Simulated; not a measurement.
# Diffusion barrier of Si in Si

How high is the barrier in Si when Si trades places with a neighbouring Si vacancy? Supercell of 16 sites; relaxed ends, then a climbing-image band.

Program: an electronic-structure code. Level of theory: DFT LDA, scalar-relativistic, plane waves, PAW. These are calculated values, not measurements.

**1. Starting point**

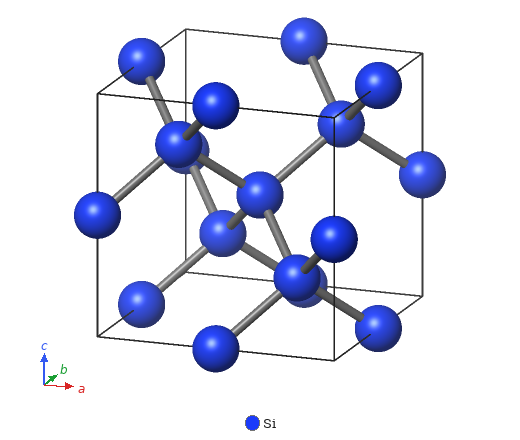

Start, viewed slightly off an axis; silicon blue. The cell drawn here is the conventional one.

As a file:

```
Si
1.0
     0.00000    2.72185    2.72185
     2.72185    0.00000    2.72185
     2.72185    2.72185    0.00000
Si
2
Direct
  0.75000 0.75000 0.75000
  0.50000 0.50000 0.50000
```

Source of the structure: the Materials Project (structure only).

**2. A first look at the start**

Input file input.yaml:

```yaml
crystal:
  lattice:
    - [0.0, 2.72185119, 2.72185119]
    - [2.72185119, 0.0, 2.72185119]
    - [2.72185119, 2.72185119, 0.0]
  atoms:
    - { symbol: Si, position: [0.75, 0.75, 0.75] }
    - { symbol: Si, position: [0.5, 0.5, 0.5] }
basis:
  ecutwfc: 420
kpoints:
  mp_grid: { grid: [6, 6, 6] }
hamiltonian:
  xc: lda
scf:
  occupations: { method: gaussian, width: 0.1 }
output:
  forces: true
  stress: true
  eigenvalues: true
```

Run with:

```sh
$ dft run input.yaml --threads 4 --pin off --max-ram 10240MiB --backend cpu --events-out ev --progress --plain --runs-dir out
```

Standard output, shortened:

```text
[...]
SCF converged after 6 iterations
Free energy (F): -1217.264650 eV
[...]
E sigma→0 (E₀):  -1217.264650 eV
Entropy (-TS):   -0.000000 eV (-0.000 meV/atom)
Fermi energy:    6.284612 eV
[...]
--- Forces (eV/Å), atoms counted from 1 ---
  atom   1  Si    -0.00000000    -0.00000000    -0.00000000
  atom   2  Si    -0.00000000    -0.00000000     0.00000000
[...]
--- Stress (GPa, compression-positive) ---
       -2.059014      -0.000000       0.000000
        0.000000      -2.059014       0.000000
        0.000000      -0.000000      -2.059014
  P = ⅓ Tr σ = -2.0590 GPa (-20.590 kbar)
--- Band table (eV; the first three rows and the last of 16) ---
  k-point 0: bands = ["-5.9335", "5.9849", "5.9849", "5.9849", "8.5038", "8.5038", "8.5038", "9.0834"]
[...]
```

Wall time 0.22 s (4 threads of Arm Neoverse V2, shared host); peak memory 0.25 GiB.

From the probe: pressure -2.1 GPa, largest force 0.00 eV/Å, gap on this mesh 0.61 eV. The gap decides the next run's mesh: 8×8×8 points and a smearing of 0.02 eV.

**3. The relaxation**

input.yaml: that of step 2 with these lines changed.

```diff
@@ -11,3 +11,3 @@
 kpoints:
-  mp_grid: { grid: [6, 6, 6] }
+  mp_grid: { grid: [8, 8, 8] }
 hamiltonian:
@@ -15,3 +15,3 @@
 scf:
-  occupations: { method: gaussian, width: 0.1 }
+  occupations: { method: gaussian, width: 0.02 }
 output:
@@ -20 +20,6 @@
   eigenvalues: true
+relax:
+  adjacent_minimum: "off"
+  f_tol: 0.005
+  max_steps: 80
+  cell: { stress_tol: 0.05 }
```

Run with:

```sh
$ dft run input.yaml --threads 4 --pin off --max-ram 10240MiB --backend cpu --events-out ev --progress --plain --runs-dir out
```

Standard output:

```text
Warning: RAYON_NUM_THREADS=4 ignored (pool sized by the plan → 4); use --threads N
Engine: dft, aarch64-unknown-linux-gnu
Pseudopotentials: kind: paw
Pseudopotential: Si, paw, valence charge 4, recommended cutoff 420 eV (normal), Si.paw
Functional definition: SPW92
  exchange = slater_x
  correlation = pw_c
Crystal: 2 atoms, lattice volume = 40.330 Å³
Basis set: ecut = 420 eV, 749 PW (Γ)
Bands: 8, of which v1, the nominal top of the filled ones, is band 4 counted from 1 (3 counted from 0)
Symmetry: 48 space group operations
Space group: Fd-3m (ITA 227), of the structure as read, at distance tolerance 3.4e-5 Å
k-points: 29 of 512
Non-local potential: Si, projectors of the file, l = 0: 2, l = 1: 2, l = 2: 2
PAW form: soft (Blöchl's): semilocal exchange-correlation on the pseudo side does not see the compensation charge
PAW frozen core: Si, regenerated for the run's functional, and the local potential with it (the file was generated under x = pbe(κ = 0.804, μ = 0.2195149727645171), c = pbe(β = 0.06672455060314922))
PAW one-centre angular grid: Si, 110 points (default); XC on 64 Gauss nodes
Initial density: superposition of atomic densities (neutral atoms: chi_scale 0, normalization atom), corrected by the library's trained network
Initial wavefunctions: pseudopotential atomic-orbital guess
Functional: x = slater, c = lda
SCF iter   1: F=—  HF=-1217.286885 eV  |F-HF|=—  |Δ(HF+E_count)|=         —  Δρ=4.26e-3  dr2=4.35e-3  ethr=1.77e-3  ⟨swp⟩=6.2  Hψ=2110  notcnv=0
preconditioner: auto → none  [insulator: Δε(μ)=0.531 eV  Ē_g=9.377 eV  σ=0.020 eV  W_gap=1.00  n_scr=8 (ndim 8)  ℏωp=16.5 eV  f_vac=0.000  D(μ)=0.00/eV (n_scr^D=0)  ε∞_Penn≈4.1]
SCF iter   2: F=—  HF=-1217.286362 eV  |F-HF|=—  |Δ(HF+E_count)|=   5.23e-4  Δρ=1.97e-3  dr2=9.21e-4  ethr=5.44e-5  ⟨swp⟩=2.1  Hψ=541  notcnv=0
SCF iter   3: F=—  HF=-1217.286196 eV  |F-HF|=—  |Δ(HF+E_count)|=   1.66e-4  Δρ=8.31e-5  dr2=2.71e-6  ethr=1.15e-5  ⟨swp⟩=1.2  Hψ=244  notcnv=0
SCF iter   4: F=—  HF=-1217.286199 eV  |F-HF|=—  |Δ(HF+E_count)|=   3.19e-6  Δρ=2.88e-5  dr2=3.78e-7  ethr=3.39e-8  ⟨swp⟩=2.1  Hψ=348  notcnv=0
iter 5 did not close the SCF: its close was put off for the readings that it lacked (scf_convergence_deferred on its scf_iter line)
SCF iter   5: F=-1217.286199 eV  HF=-1217.286199 eV  |F-HF|=8.46e-9  |Δ(HF+E_count)|=   1.39e-7  Δρ=8.08e-6  dr2=1.96e-8  ethr=4.72e-9  ⟨swp⟩=2.0  Hψ=348  notcnv=0
SCF iter   6: F=-1217.286199 eV  HF=-1217.286199 eV  |F-HF|=7.05e-12  |Δ(HF+E_count)|=   5.95e-9  Δρ=2.17e-7  dr2=1.47e-11  ethr=2.45e-10  ⟨swp⟩=2.0  Hψ=817  notcnv=0
SCF 1 converged in 6 iterations: F = -1217.286199 eV  dr2 = 1.47e-11
relax step   1: F+E_penalty+E_count = -1217.28619870 eV  Δ(F+E_penalty+E_count) = +0.000e0 eV  max|allowed force component| = 4.163e-17 eV/Å  Δτ_max = 0.0000 Å  P = -2.114 GPa  Ω = 40.330 Å³  (6 SCF iters, dr2 threshold 1.00e-7 eV, accepted)
Crystal: 2 atoms, lattice volume = 39.630 Å³
Initial density: handed on by an earlier stage of this run
Initial wavefunctions: those handed on with the density
iter 1 solved again at ethr=8.53e-6 eV; its pass at ethr=3.10e-3 eV (dr2=6.83e-4 eV) is discarded
SCF iter   1: F=—  HF=-1217.292481 eV  |F-HF|=—  |Δ(HF+E_count)|=         —  Δρ=1.11e-3  dr2=7.08e-4  ethr=8.53e-6  ⟨swp⟩=2.2  Hψ=2178  notcnv=0
preconditioner: auto → none  [insulator: Δε(μ)=0.513 eV  Ē_g=9.465 eV  σ=0.020 eV  W_gap=1.00  n_scr=8 (ndim 8)  ℏωp=16.7 eV  f_vac=0.000  D(μ)=0.00/eV (n_scr^D=0)  ε∞_Penn≈4.1]
SCF iter   2: F=—  HF=-1217.292216 eV  |F-HF|=—  |Δ(HF+E_count)|=   2.65e-4  Δρ=3.94e-4  dr2=7.62e-5  ethr=8.53e-6  ⟨swp⟩=2.0  Hψ=330  notcnv=0
SCF iter   3: F=—  HF=-1217.292185 eV  |F-HF|=—  |Δ(HF+E_count)|=   3.02e-5  Δρ=4.92e-5  dr2=6.88e-7  ethr=9.53e-7  ⟨swp⟩=2.0  Hψ=348  notcnv=0
SCF iter   4: F=-1217.292185 eV  HF=-1217.292185 eV  |F-HF|=2.68e-10  |Δ(HF+E_count)|=   1.23e-7  Δρ=2.09e-6  dr2=1.53e-9  ethr=2.50e-9  ⟨swp⟩=5.3  Hψ=1250  notcnv=0
SCF 2 converged in 4 iterations: F = -1217.292185 eV  dr2 = 1.53e-9
relax step   2: F+E_penalty+E_count = -1217.29218534 eV  Δ(F+E_penalty+E_count) = -5.987e-3 eV  max|allowed force component| = 3.469e-17 eV/Å  Δτ_max = 0.0000 Å  P = -0.518 GPa  Ω = 39.630 Å³  energy of the carried Pulay correction = +1.885e-4 eV  (4 SCF iters, dr2 threshold 2.00e-7 eV, accepted)
Crystal: 2 atoms, lattice volume = 39.408 Å³
iter 1 solved again at ethr=9.08e-7 eV; its pass at ethr=3.10e-3 eV (dr2=7.26e-5 eV) is discarded
SCF iter   1: F=—  HF=-1217.292624 eV  |F-HF|=—  |Δ(HF+E_count)|=         —  Δρ=3.62e-4  dr2=7.50e-5  ethr=9.08e-7  ⟨swp⟩=1.9  Hψ=2100  notcnv=0
preconditioner: auto → none  [insulator: Δε(μ)=0.495 eV  Ē_g=9.489 eV  σ=0.020 eV  W_gap=1.00  n_scr=8 (ndim 8)  ℏωp=16.7 eV  f_vac=0.000  D(μ)=0.00/eV (n_scr^D=0)  ε∞_Penn≈4.1]
SCF iter   2: F=—  HF=-1217.292596 eV  |F-HF|=—  |Δ(HF+E_count)|=   2.81e-5  Δρ=1.28e-4  dr2=8.04e-6  ethr=9.08e-7  ⟨swp⟩=2.0  Hψ=328  notcnv=0
SCF iter   3: F=-1217.292593 eV  HF=-1217.292593 eV  |F-HF|=1.67e-8  |Δ(HF+E_count)|=   3.02e-6  Δρ=1.61e-5  dr2=7.31e-8  ethr=2.50e-9  ⟨swp⟩=3.7  Hψ=1240  notcnv=0
SCF 3 converged in 3 iterations: F = -1217.292593 eV  dr2 = 7.31e-8
relax step   3: F+E_penalty+E_count = -1217.29259261 eV  Δ(F+E_penalty+E_count) = -4.073e-4 eV  max|allowed force component| = 7.228e-17 eV/Å  Δτ_max = 0.0000 Å  P = +0.020 GPa  Ω = 39.408 Å³  energy of the carried Pulay correction = +2.490e-4 eV  (3 SCF iters, dr2 threshold 2.00e-7 eV, accepted)
Initial wavefunctions: pseudopotential atomic-orbital guess (no wavefunctions were taken with the density)
iter 1 solved again at ethr=1.06e-7 eV; its pass at ethr=3.10e-3 eV (dr2=8.46e-6 eV) is discarded
SCF iter   1: F=—  HF=-1217.292355 eV  |F-HF|=—  |Δ(HF+E_count)|=         —  Δρ=2.67e-5  dr2=9.16e-8  ethr=1.06e-7  ⟨swp⟩=3.0  Hψ=2826  notcnv=0
preconditioner: auto → none  [insulator: Δε(μ)=0.491 eV  Ē_g=9.487 eV  σ=0.020 eV  W_gap=1.00  n_scr=8 (ndim 8)  ℏωp=16.7 eV  f_vac=0.000  D(μ)=0.00/eV (n_scr^D=0)  ε∞_Penn≈4.1]
SCF iter   2: F=—  HF=-1217.292355 eV  |F-HF|=—  |Δ(HF+E_count)|=   5.54e-7  Δρ=1.32e-5  dr2=2.16e-8  ethr=1.14e-9  ⟨swp⟩=1.2  Hψ=238  notcnv=0
SCF iter   3: F=—  HF=-1217.292355 eV  |F-HF|=—  |Δ(HF+E_count)|=   1.36e-8  Δρ=3.87e-7  dr2=2.33e-11  ethr=2.69e-10  ⟨swp⟩=1.0  Hψ=234  notcnv=0
SCF iter   4: F=-1217.292355 eV  HF=-1217.292355 eV  |F-HF|=6.82e-13  |Δ(HF+E_count)|=  2.46e-11  Δρ=7.78e-8  dr2=7.35e-13  ethr=1.00e-12  ⟨swp⟩=6.3  Hψ=1023  notcnv=0
SCF 4 converged in 4 iterations: F = -1217.292355 eV  dr2 = 7.35e-13
relax step   4: F+E_penalty+E_count = -1217.29235526 eV  Δ(F+E_penalty+E_count) = +2.374e-4 eV  max|allowed force component| = 1.087e-16 eV/Å  Δτ_max = 0.0000 Å  P = +0.012 GPa  Ω = 39.408 Å³  stress off target by 1.16e-2 GPa  SCF on the basis re-selected at this cell (its energy is not comparable with the rows above)  (4 SCF iters)
basis re-selected at this cell: Δ(F+E_penalty+E_count) = +2.374e-4 eV, ΔP = -0.008 GPa vs the last step (what re-selecting the basis moved, of the pressure what is left beyond the Pulay correction that the steps carried, after the strain that the cell walked since its last selection, with what the two solves' SCF thresholds leave and, on support functions, any second-order correction that the steps lacked; it is no measure of the basis error at this ecutwfc). This SCF's stress stands 1.16e-2 GPa from its target on what of the cell is left free (relax.cell.stress_tol is 5.00e-2 GPa) and its largest allowed force component is 1.09e-16 eV/Å (relax.f_tol is 5.00e-3 eV/Å): within both
SCF converged after 4 iterations
Free energy (F): -1217.292355 eV
Harris-Foulkes:  -1217.292355 eV  (|F-HF|=6.82e-13)
Internal energy: -1217.292355 eV  (E = F + TS)
E sigma→0 (E₀):  -1217.292355 eV
Fermi energy:    6.465677 eV
--- Per-component energies (eV) ---
  E_band       = 8.809584
  E_kinetic    = 81.489061
  E_local      = -55.931839  (includes V_loc(G=0)·N_el)
  E_nonlocal   = 54.261932
  E_hartree    = 14.698963
  E_xc         = -109.860479
  E_vxc        = -94.576196  (∫ρ·V_xc dr)
  E_paw        = -972.370245  (= ΣΔE_a)
  E_vpaw       = -5.831314  (= ΣTr[D̂ρ^β])
  E_aug_tail   = 0.000011  (compensation charges beyond the density's cutoff)
  E_ewald      = -229.748422
  E_core_change = 0.168661  (= ΣΔE_core)
  E_smearing   = -0.000000  (= −TS)
  E_closure    = 0.000000  (closes the sum)
  Σ components = -1217.292355   (vs F -1217.292355, Δ=0.00e0)
--- Forces (eV/Å), atoms counted from 1 ---
  atom   1  Si     0.00000000     0.00000000     0.00000000
  atom   2  Si    -0.00000000    -0.00000000    -0.00000000
  max |Σ_I F_I| component: 3.70e-17 eV/Å
--- Stress (GPa, compression-positive) ---
        0.011641       0.000000       0.000000
        0.000000       0.011641       0.000000
       -0.000000      -0.000000       0.011641
  P = ⅓ Tr σ = 0.0116 GPa (0.116 kbar)
--- Band table (eV; the first three rows and the last of 29) ---
  k-point 0: bands = ["-5.8542", "6.2205", "6.2205", "6.2205", "8.7527", "8.7527", "8.7527", "9.5835"]
  k-point 1: bands = ["-5.6472", "4.6002", "5.9264", "5.9264", "8.6827", "9.1830", "9.1830", "10.9249"]
  k-point 2: bands = ["-5.0428", "2.2444", "5.4511", "5.4511", "8.1950", "9.6980", "9.6980", "13.1023"]
  k-point 28: bands = ["-1.4793", "-1.4793", "2.2757", "2.2757", "10.4031", "10.4031", "11.1977", "11.1977"]
--- Relaxed structure (3 steps of the walk, 3 accepted, 1 SCFs on fresh bases) ---
  F+E_penalty+E_count = -1217.29235526 eV   max|allowed force component| = 1.087e-16 eV/Å   (the final SCF, on the basis selected at the relaxed cell)
  cell:  # Å, volume = 39.4085 Å³
    - [3.073146257340153e-34, 2.700971142589445, 2.700971142589445]
    - [2.700971142589445, 5.09537203289559e-35, 2.700971142589445]
    - [2.700971142589445, 2.700971142589445, 1.5445346474714759e-34]
  atoms:
    - { symbol: Si, position: [0.7500000000000001, 0.7500000000000001, 0.7500000000000001] }
    - { symbol: Si, position: [0.5000000000000001, 0.5000000000000001, 0.5000000000000001] }
```

Run time: 0.87 s. Hardware: 4 threads of Arm Neoverse V2, shared host; peak memory 0.28 GiB.

The steps of the relaxation:

| step | energy from step 1 (eV/cell) | largest force component (eV/Å) | pressure (GPa) | volume (Å³) |
| --- | --- | --- | --- | --- |
| 1 | 0.0000 | 0.0000 | -2.11 | 40.33 |
| 2 | -0.0060 | 0.0000 | -0.52 | 39.63 |
| 3 | -0.0064 | 0.0000 | 0.02 | 39.41 |
| 4 | -0.0062 | 0.0000 | 0.01 | 39.41 |

Step 1 is the start. Step 4 repeats the geometry before it on a plane-wave basis chosen anew for that cell, so its energy need not be comparable with the rows above.

Lengths and angles in the start's conventional setting:

|  | before | after | change |
| --- | --- | --- | --- |
| a (Å) | 5.444 | 5.402 | -0.8 % |
| b (Å) | 5.444 | 5.402 | -0.8 % |
| c (Å) | 5.444 | 5.402 | -0.8 % |
| volume (Å³/atom) | 20.16 | 19.70 | -2.3 % |
| shortest distance (Å) | 2.357 | 2.339 | -0.8 % |
| space group (0.01 Å) | Fd-3m | Fd-3m | same |

The run keeps the 48 symmetry operations of the start, so it could not have lowered the symmetry.

**4. Relaxation repeated**

input.yaml: that of step 3 with these lines changed.

```diff
@@ -2,5 +2,5 @@
   lattice:
-    - [0.0, 2.72185119, 2.72185119]
-    - [2.72185119, 0.0, 2.72185119]
-    - [2.72185119, 2.72185119, 0.0]
+    - [0.0, 2.7009711426, 2.7009711426]
+    - [2.7009711426, 0.0, 2.7009711426]
+    - [2.7009711426, 2.7009711426, 0.0]
   atoms:
@@ -11,3 +11,3 @@
 kpoints:
-  mp_grid: { grid: [8, 8, 8] }
+  mp_grid: { grid: [12, 12, 12] }
 hamiltonian:
```

Run with:

```sh
$ dft run input.yaml --threads 4 --pin off --max-ram 10240MiB --backend cpu --events-out ev --progress --plain --runs-dir out
```

Standard output, shortened:

```text
Warning: RAYON_NUM_THREADS=4 ignored (pool sized by the plan → 4); use --threads N
[...]
[... 3 set-up lines as earlier in the session ...]
[...]
Crystal: 2 atoms, lattice volume = 39.408 Å³
Basis set: ecut = 420 eV, 749 PW (Γ)
Bands: 8, of which v1, the nominal top of the filled ones, is band 4 counted from 1 (3 counted from 0)
[... 1 set-up line as earlier in the session ...]
[...]
--- Relaxed structure (1 steps of the walk, 1 accepted, 1 SCFs on fresh bases) ---
  F+E_penalty+E_count = -1217.29656280 eV   max|allowed force component| = 1.850e-17 eV/Å   (the final SCF, on the basis selected at the relaxed cell)
  cell:  # Å, volume = 39.4085 Å³
    - [0.0, 2.7009711426, 2.7009711426]
    - [2.7009711426, 0.0, 2.7009711426]
    - [2.7009711426, 2.7009711426, 0.0]
  atoms:
    - { symbol: Si, position: [0.75, 0.75, 0.75] }
    - { symbol: Si, position: [0.5, 0.5, 0.5] }
```

Run time: 0.92 s. Hardware: 4 threads of Arm Neoverse V2, shared host; peak memory 0.31 GiB.

Step by step:

```csv
step,E - E(step 1) (eV/cell),largest force component (eV/Å),pressure (GPa),volume (Å³)
1,0.0000,0.0000,0.00,39.41
2,0.0000,0.0000,0.00,39.41
```

Step 1 is the start. Step 2 repeats the geometry before it on a plane-wave basis chosen anew for that cell, so its energy need not be comparable with the rows above.

Lengths and angles in the start's conventional setting:

|  | before | after | change |
| --- | --- | --- | --- |
| a (Å) | 5.402 | 5.402 | 0.0 % |
| b (Å) | 5.402 | 5.402 | 0.0 % |
| c (Å) | 5.402 | 5.402 | 0.0 % |
| volume (Å³/atom) | 19.70 | 19.70 | 0.0 % |
| shortest distance (Å) | 2.339 | 2.339 | 0.0 % |
| space group (0.01 Å) | Fd-3m | Fd-3m | same |

Forces and stress were held to the start's 48 operations: a distortion of lower symmetry was not tested.

(Part 1 of 4 ends here.)
